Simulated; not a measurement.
# The refractive index n and extinction coefficient k of PbTe

PbTe (space group Fm3̄m, No. 225); a = 6.462 Å. The response was computed with r²SCAN, from independent transitions between the bands, on a mesh of 8 × 8 × 8 k-points, with Gaussian lines of 0.17 eV full width. The curves follow from the dielectric function.

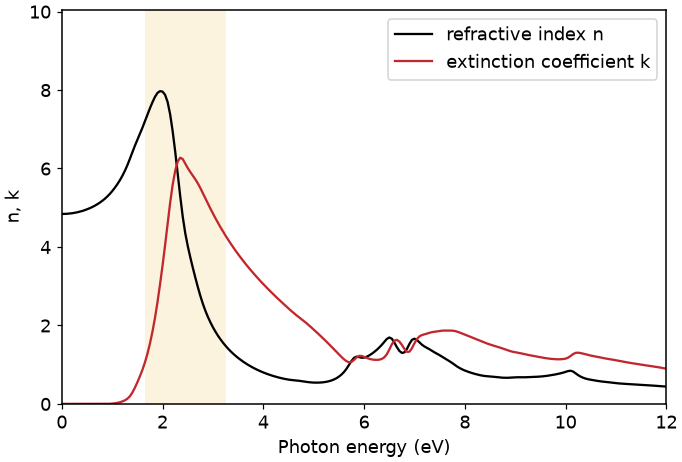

n is largest at 1.9 eV, with 7.97. k, which sets how fast the wave dies away, is largest at 2.4 eV (6.28). Visible light is shaded.

Weak waves in the curves can still stem from the k-mesh. Local fields are left out. Two errors of the gap work against each other: r²SCAN as a rule makes it too small, and leaving out spin–orbit coupling, which is sizeable for Pb and Te, as a rule makes it too large.

Cost of the run (SCF and optical response, r2SCAN, TePb, 2 atoms, k-mesh 6×6×6, cutoff 500 eV, dense mesh 8×8×8): 31 s of wall time on 4 threads of Arm Neoverse V2, shared host.
